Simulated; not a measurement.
# Counting the atoms in a cell of CsI

CsI (space group Fm3̄m, No. 225), a = 7.459 Å. Cell and atoms were relaxed with LDA.

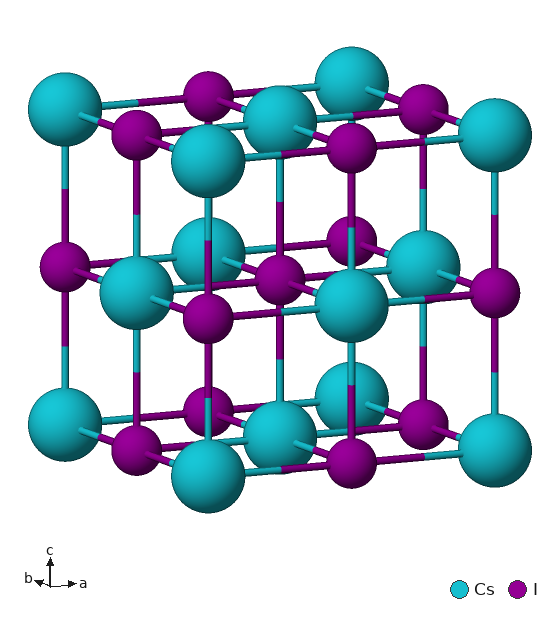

The picture shows more atoms than one cell owns: a corner is shared by eight cells, an edge by four and a face by two. That gives:

```
element        place  drawn  share of each  atoms
     Cs  at a corner      8            1/8      1
     Cs    on a face      6            1/2      3
      I   on an edge     12            1/4      3
      I       inside      1              1      1
```

So the cell holds 4 Cs and 4 I, which is four formula units of CsI.

Its volume is 415.02 Å³ and the atoms in it weigh 1039.24 u, so the density is 1039.24 × 1.6605 / 415.02 = 4.16 g/cm³.

CsI normally takes another structure (Pm3̄m).

Run time: 3.2 s on 2 threads of Arm Neoverse V2, shared host (cell relaxation, LDA, CsI, 2 atoms, k-mesh 5×5×5, cutoff 420 eV).
